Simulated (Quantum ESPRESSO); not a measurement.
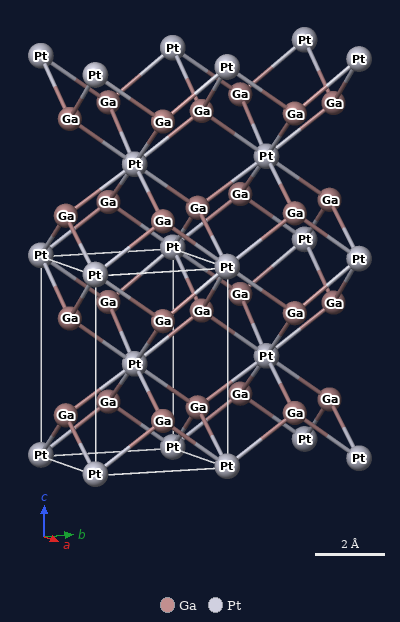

Figure 1. The structure as given in the input (ball-and-stick view of the cell of the calculation, repeated 1 × 2 × 2, seen slightly off an axis). An atom can appear more than once, as a periodic image.

# Ga$_{2}$Pt: fields calculation (part 1 of 3)

System: Ga$_{2}$Pt (6 atoms in the cell).
Method: Kohn-Sham DFT of a periodic cell, rev-vdW-DF2, unnamed-code NC SR PBE, no spin polarisation (Quantum ESPRESSO 7.5).

The structure derives from an entry of the Crystallography Open Database.

### The input
```
&CONTROL
  calculation = 'scf'
  prefix = 'pwscf'
  outdir = './tmp'
  pseudo_dir = './pseudo'
  tprnfor = .true.
  tstress = .true.
  disk_io = 'low'
/
&SYSTEM
  ibrav = 0
  A = 4.17970818
  nat = 6
  ntyp = 2
  ecutwfc = 84
  nbnd = 57
  input_dft = 'vdw-df2-b86r'
  occupations = 'smearing'
  smearing = 'mv'
  degauss = 0.00734986
/
&ELECTRONS
  conv_thr = 1.2d-09
  electron_maxstep = 120
  mixing_beta = 0.5
/
ATOMIC_SPECIES
Ga    69.7230 Ga.upf
Pt   195.0840 Pt.upf
CELL_PARAMETERS alat
   0.0000000000   -0.7071067818   -0.7071067818
   0.0000000000    0.7071067818   -0.7071067818
   1.4142135636    0.0000000000    0.0000000000
ATOMIC_POSITIONS alat
Ga     1.0645973715   -0.3417094584   -1.0639452423
Ga     0.3584322156    0.3496154284   -1.0406858062
Ga     0.3586745411   -0.3449654164   -1.0652893533
Ga     1.0462205007   -0.3585324197   -0.3645258567
Pt     0.6941596425    0.0096394140   -0.7033685699
Pt     0.0134496377    0.6859524521   -0.7119326442
K_POINTS automatic
4 4 3 0 0 0
```

### File pp_density.in
```
&INPUTPP
  prefix = 'pwscf'
  outdir = './tmp'
  filplot = 'density.dat'
  plot_num = 0
/
&PLOT
  nfile = 1
  filepp(1) = 'density.dat'
  iflag = 3
  output_format = 6
  fileout = 'density.cube'
/
```

### File pp_potential.in
```
&INPUTPP
  prefix = 'pwscf'
  outdir = './tmp'
  filplot = 'potential.dat'
  plot_num = 11
/
&PLOT
  nfile = 1
  filepp(1) = 'potential.dat'
  iflag = 3
  output_format = 6
  fileout = 'potential.cube'
/
```

### File pp_elf.in
```
&INPUTPP
  prefix = 'pwscf'
  outdir = './tmp'
  filplot = 'elf.dat'
  plot_num = 8
/
&PLOT
  nfile = 1
  filepp(1) = 'elf.dat'
  iflag = 3
  output_format = 6
  fileout = 'elf.cube'
/
```

### File pp_potential_ks.in
```
&INPUTPP
  prefix = 'pwscf'
  outdir = './tmp'
  filplot = 'potential_ks.dat'
  plot_num = 1
/
&PLOT
  nfile = 1
  filepp(1) = 'potential_ks.dat'
  iflag = 3
  output_format = 6
  fileout = 'potential_ks.cube'
/
```

Launched with:
```bash
OMP_NUM_THREADS=1 pw.x -in pw.in > pw.out
OMP_NUM_THREADS=1 pp.x -in pp_density.in > pp_density.out
OMP_NUM_THREADS=1 pp.x -in pp_potential.in > pp_potential.out
OMP_NUM_THREADS=1 pp.x -in pp_elf.in > pp_elf.out
OMP_NUM_THREADS=1 pp.x -in pp_potential_ks.in > pp_potential_ks.out
```

### Log
```
This program is part of the open-source Quantum ESPRESSO suite
     for quantum simulation of materials; please cite
         "P. Giannozzi et al., J. Phys.:Condens. Matter 21 395502 (2009);
         "P. Giannozzi et al., J. Phys.:Condens. Matter 29 465901 (2017);
         "P. Giannozzi et al., J. Chem. Phys. 152 154105 (2020);
          URL
     in publications or presentations arising from this work. More details at

     IMPORTANT: XC functional enforced from input :
     Exchange-correlation= VDW-DF2-B86R
                           (   1   4  26   0   2   0   0)
     Any further DFT definition will be discarded
     Please, verify this is what you really want

     G-vector sticks info
     --------------------
     sticks:   dense  smooth     PW     G-vecs:    dense   smooth      PW
     Sum        1669    1669    481                72325    72325   11011

     Using Slab Decomposition

     bravais-lattice index     =            0
     lattice parameter (alat)  =       7.8985  a.u.
     unit-cell volume          =     696.8663 (a.u.)^3
     number of atoms/cell      =            6
     number of atomic types    =            2
     number of electrons       =        88.00
     number of Kohn-Sham states=           57
     kinetic-energy cutoff     =      84.0000  Ry
     charge density cutoff     =     336.0000  Ry
     scf convergence threshold =      1.2E-09
     mixing beta               =       0.5000
     number of iterations used =            8  plain     mixing
     Exchange-correlation= VDW-DF2-B86R
                           (   1   4  26   0   2   0   0)

     celldm(1)=   7.898504  celldm(2)=   0.000000  celldm(3)=   0.000000
     celldm(4)=   0.000000  celldm(5)=   0.000000  celldm(6)=   0.000000

     crystal axes: (cart. coord. in units of alat)
               a(1) = (   0.000000  -0.707107  -0.707107 )
               a(2) = (   0.000000   0.707107  -0.707107 )
               a(3) = (   1.414214   0.000000   0.000000 )

     reciprocal axes: (cart. coord. in units 2 pi/alat)
               b(1) = (  0.000000 -0.707107 -0.707107 )
               b(2) = (  0.000000  0.707107 -0.707107 )
               b(3) = (  0.707107  0.000000  0.000000 )

     PseudoPot. # 1 for Ga read from file:
     Ga.upf
     Pseudo is Norm-conserving + core correction, Zval = 13.0
    unnamed make-channels, of a published file: Generated using ONCVPSP code by D. R.
     Using radial grid of 1902 points,  6 beta functions with:
                l(1) =   0
                l(2) =   0
                l(3) =   1
                l(4) =   1
                l(5) =   2
                l(6) =   2

     PseudoPot. # 2 for Pt read from file:
     Pt.upf
     Pseudo is Norm-conserving + core correction, Zval = 18.0
    unnamed make-channels, of a published file: Generated using ONCVPSP code by D. R.
     Using radial grid of 1374 points,  8 beta functions with:
                l(1) =   0
                l(2) =   0
                l(3) =   1
                l(4) =   1
                l(5) =   2
                l(6) =   2
                l(7) =   3
                l(8) =   3

     atomic species   valence    mass     pseudopotential
     Ga               13.00    69.72300     Ga( 1.00)
     Pt               18.00   195.08400     Pt( 1.00)

     No symmetry found

   Cartesian axes

     site n.     atom                  positions (alat units)
         1        Ga     tau(   1) = (   1.0645974  -0.3417095  -1.0639452  )
         2        Ga     tau(   2) = (   0.3584322   0.3496154  -1.0406858  )
         3        Ga     tau(   3) = (   0.3586745  -0.3449654  -1.0652894  )
         4        Ga     tau(   4) = (   1.0462205  -0.3585324  -0.3645259  )
         5        Pt     tau(   5) = (   0.6941596   0.0096394  -0.7033686  )
         6        Pt     tau(   6) = (   0.0134496   0.6859525  -0.7119326  )

     number of k points=    26  Marzari-Vanderbilt smearing, width (Ry)=  0.0073
                       cart. coord. in units 2pi/alat
        k(    1) = (   0.0000000   0.0000000   0.0000000), wk =   0.0416667
        k(    2) = (   0.2357023   0.0000000   0.0000000), wk =   0.0833333
        k(    3) = (   0.0000000   0.1767767  -0.1767767), wk =   0.0833333
        k(    4) = (   0.2357023   0.1767767  -0.1767767), wk =   0.0833333
        k(    5) = (   0.0000000  -0.3535534   0.3535534), wk =   0.0416667
        k(    6) = (   0.2357023  -0.3535534   0.3535534), wk =   0.0833333
        k(    7) = (   0.0000000   0.0000000  -0.3535534), wk =   0.0833333
        k(    8) = (   0.2357023   0.0000000  -0.3535534), wk =   0.0833333
        k(    9) = (   0.0000000  -0.5303301   0.1767767), wk =   0.0833333
        k(   10) = (   0.2357023  -0.5303301   0.1767767), wk =   0.0833333
        k(   11) = (   0.0000000   0.0000000   0.7071068), wk =   0.0416667
        k(   12) = (   0.2357023   0.0000000   0.7071068), wk =   0.0833333
        k(   13) = (   0.0000000  -0.1767767  -0.1767767), wk =   0.0833333
        k(   14) = (  -0.2357023  -0.1767767  -0.1767767), wk =   0.0833333
        k(   15) = (  -0.2357023   0.1767767   0.1767767), wk =   0.0833333
        k(   16) = (   0.2357023  -0.1767767   0.1767767), wk =   0.0833333
        k(   17) = (   0.0000000   0.3535534   0.3535534), wk =   0.0416667
        k(   18) = (  -0.2357023   0.3535534   0.3535534), wk =   0.0833333
        k(   19) = (   0.0000000  -0.3535534   0.0000000), wk =   0.0833333
        k(   20) = (  -0.2357023   0.0000000  -0.3535534), wk =   0.0833333
        k(   21) = (  -0.2357023  -0.3535534   0.0000000), wk =   0.0833333
        k(   22) = (  -0.2357023   0.3535534   0.0000000), wk =   0.0833333
        k(   23) = (   0.0000000   0.5303301   0.1767767), wk =   0.0833333
        k(   24) = (  -0.2357023   0.5303301   0.1767767), wk =   0.0833333
        k(   25) = (  -0.2357023  -0.5303301  -0.1767767), wk =   0.0833333
        k(   26) = (   0.2357023   0.5303301  -0.1767767), wk =   0.0833333

     Dense  grid:    72325 G-vectors     FFT dimensions: (  48,  48,  72)

     Initial potential from superposition of free atoms

     starting charge      87.9890, renormalised to      88.0000

     %%%%%%%%%%%%%%%%%%%%%%%%%%%%%%%%%%%%%%%%%%%%%%%%%%%%%%%%%%%%%%%%%%%%%%%%
     %                                                                      %
     % You are using vdW-DF, which was implemented by the Thonhauser group. %
     % Please cite the following two papers that made this development      %
     % possible and the two reviews that describe the various versions:     %
     %                                                                      %
     %   T. Thonhauser et al., PRL 115, 136402 (2015).                      %
     %   T. Thonhauser et al., PRB 76, 125112 (2007).                       %
     %   K. Berland et al., Rep. Prog. Phys. 78, 066501 (2015).             %
     %   D.C. Langreth et al., J. Phys.: Condens. Matter 21, 084203 (2009). %
     %                                                                      %
     % If you are calculating stress with vdW-DF, please also cite:         %
     %                                                                      %
     %   R. Sabatini et al., J. Phys.: Condens. Matter 24, 424209 (2012).   %
     %                                                                      %
     %%%%%%%%%%%%%%%%%%%%%%%%%%%%%%%%%%%%%%%%%%%%%%%%%%%%%%%%%%%%%%%%%%%%%%%%

     %%%%%%%%%%%%%%%%%%%%%%%%%%%%%%%%%%%%%%%%%%%%%%%%%%%%%%%%%%%%%%%%%%%%%%%%
     %                                                                      %
     %  vdW-DF NEWS:                                                        %
     %                                                                      %
     %  * vdW-DF3 is now available. DOI: 10.1021/acs.jctc.0c00471           %
     %    use with input_dft = 'vdW-DF3-opt1' or 'vdW-DF3-opt2'             %
     %                                                                      %
     %  * Unscreened and range-separated hybrid vdW-DF-cx functionals       %
     %    DOI: 10.1063/1.4986522 and 10.1088/1361-648X/ac2ad2               %
     %    use with input_dft = 'vdW-DF-cx0'    and 'vdW-DF-ahcx'            %
     %  * Unscreened and range-separated hybrid vdW-DF2-b86r functionals    %
     %    DOI: 10.1063/1.4986522 and DOI: 10.1103/PhysRevX.12.041003        %
     %    use with input_dft = 'vdW-DF2-br0' and 'vdW-DF2-ahbr'             %
     %                                                                      %
     %%%%%%%%%%%%%%%%%%%%%%%%%%%%%%%%%%%%%%%%%%%%%%%%%%%%%%%%%%%%%%%%%%%%%%%%

     Starting wfcs are   56 randomized atomic wfcs +    1 random wfcs

     Self-consistent Calculation

     iteration #  1     ecut=    84.00 Ry     beta= 0.50
     Davidson diagonalization with overlap
     ethr =  1.00E-02,  avg # of iterations =  3.3

     Threshold (ethr) on eigenvalues was too large:
     Diagonalizing with lowered threshold

     Davidson diagonalization with overlap
     ethr =  2.77E-04,  avg # of iterations =  3.2

     total energy              =   -1133.28243966 Ry
     estimated scf accuracy    <       0.25571790 Ry

     iteration #  2     ecut=    84.00 Ry     beta= 0.50
     Davidson diagonalization with overlap
     ethr =  2.91E-04,  avg # of iterations =  2.1

     total energy              =   -1133.32356050 Ry
     estimated scf accuracy    <       0.12084876 Ry

     iteration #  3     ecut=    84.00 Ry     beta= 0.50
     Davidson diagonalization with overlap
     ethr =  1.37E-04,  avg # of iterations =  2.5

     total energy              =   -1133.34995604 Ry
     estimated scf accuracy    <       0.01005597 Ry

     iteration #  4     ecut=    84.00 Ry     beta= 0.50
     Davidson diagonalization with overlap
     ethr =  1.14E-05,  avg # of iterations =  5.0

     total energy              =   -1133.35040754 Ry
     estimated scf accuracy    <       0.00324516 Ry

     iteration #  5     ecut=    84.00 Ry     beta= 0.50
     Davidson diagonalization with overlap
     ethr =  3.69E-06,  avg # of iterations =  4.2

     total energy              =   -1133.35103244 Ry
     estimated scf accuracy    <       0.00123212 Ry

     iteration #  6     ecut=    84.00 Ry     beta= 0.50
     Davidson diagonalization with overlap
     ethr =  1.40E-06,  avg # of iterations =  2.3

     total energy              =   -1133.35117279 Ry
     estimated scf accuracy    <       0.00003922 Ry

     iteration #  7     ecut=    84.00 Ry     beta= 0.50
     Davidson diagonalization with overlap
     ethr =  4.46E-08,  avg # of iterations =  2.1

     total energy              =   -1133.35118193 Ry
     estimated scf accuracy    <       0.00000390 Ry

     iteration #  8     ecut=    84.00 Ry     beta= 0.50
     Davidson diagonalization with overlap
     ethr =  4.43E-09,  avg # of iterations =  2.0

     total energy              =   -1133.35118269 Ry
     estimated scf accuracy    <       0.00000048 Ry

     iteration #  9     ecut=    84.00 Ry     beta= 0.50
     Davidson diagonalization with overlap
     ethr =  5.43E-10,  avg # of iterations =  2.0

     total energy              =   -1133.35118277 Ry
     estimated scf accuracy    <       0.00000005 Ry

     iteration # 10     ecut=    84.00 Ry     beta= 0.50
     Davidson diagonalization with overlap
     ethr =  6.00E-11,  avg # of iterations =  2.0

     total energy              =   -1133.35118278 Ry
     estimated scf accuracy    <          5.4E-09 Ry

     iteration # 11     ecut=    84.00 Ry     beta= 0.50
     Davidson diagonalization with overlap
     ethr =  6.13E-12,  avg # of iterations =  2.0

     End of self-consistent calculation

          k = 0.0000 0.0000 0.0000 (  9061 PWs)   bands (ev):

   -84.0084 -83.9144 -38.3082 -38.2682 -38.2554 -38.2041 -38.1788 -38.1449
    -0.4067  -0.4034  -0.3780  -0.3572  -0.2991  -0.2970  -0.2929  -0.2774
    -0.2204  -0.2170  -0.1852  -0.1837  -0.1692  -0.1285  -0.1199  -0.1174
    -0.0913   0.0137   0.0213   0.0218   3.4503   7.5604   7.8941   8.3133
     9.5370   9.5748   9.6257  11.0370  11.0966  11.2702  11.2890  11.5025
    11.7548  12.8358  12.8689  14.5772  16.4670  18.8114  19.7065  19.7591
    19.7904  19.8512  19.9559  20.1986  20.6530  20.9183  21.1121  22.7265
    24.9313

          k = 0.2357 0.0000 0.0000 (  9092 PWs)   bands (ev):

   -84.0084 -83.9144 -38.3082 -38.2682 -38.2554 -38.2042 -38.1788 -38.1449
    -0.3956  -0.3680  -0.3644  -0.3450  -0.3147  -0.2786  -0.2780  -0.2416
    -0.2392  -0.2263  -0.2018  -0.1692  -0.1654  -0.1380  -0.1335  -0.1163
    -0.0969  -0.0486   0.0144   0.0211   3.9690   5.5280   8.1956   9.0394
     9.7127   9.7723  10.1324  10.3857  10.4317  11.0510  11.3125  11.4729
    13.1011  14.1329  14.1996  15.2908  16.1538  16.6536  16.8192  16.9421
    18.9897  19.6902  20.5805  21.3642  21.4902  22.9367  23.1866  23.3339
    23.5396

          k = 0.0000 0.1768-0.1768 (  9075 PWs)   bands (ev):

   -84.0084 -83.9144 -38.3085 -38.2683 -38.2555 -38.2041 -38.1795 -38.1449
    -0.3783  -0.3508  -0.3356  -0.3145  -0.3085  -0.2893  -0.2808  -0.2731
    -0.2267  -0.2067  -0.1990  -0.1935  -0.1473  -0.1395  -0.1344  -0.1245
    -0.1140  -0.0478  -0.0389  -0.0019   4.0351   7.4826   7.6477   8.8779
     8.9724   9.7585   9.8432  10.5427  10.9115  11.0138  11.1541  11.3017
    11.6329  12.5899  13.9854  14.9510  15.5584  17.3302  17.5009  18.7096
    19.4588  19.9238  20.8054  21.2826  21.4378  21.6331  22.3627  22.4673
    24.0483

          k = 0.2357 0.1768-0.1768 (  9076 PWs)   bands (ev):

   -84.0084 -83.9144 -38.3085 -38.2683 -38.2555 -38.2041 -38.1795 -38.1449
    -0.3438  -0.3308  -0.3227  -0.3159  -0.2965  -0.2670  -0.2641  -0.2323
    -0.2277  -0.2189  -0.1972  -0.1877  -0.1762  -0.1577  -0.1491  -0.1336
    -0.1254  -0.0690  -0.0471  -0.0406   4.5034   5.9674   7.8422   8.5083
     9.8524   9.8934   9.9865  10.3419  10.9712  11.1791  11.2776  11.4165
    11.4722  13.3937  14.2374  14.7311  16.5400  16.8199  17.2426  17.4797
    19.2681  20.1999  20.3964  20.9893  21.2180  21.5674  22.0661  22.2364
    23.5074
```

Time and hardware: the Quantum ESPRESSO run behind this (6 atoms in its input) needed 6.4 min (wall time) on one thread of AMD EPYC 9R45 (Zen 5). The host was shared with other jobs, which can slow a run.
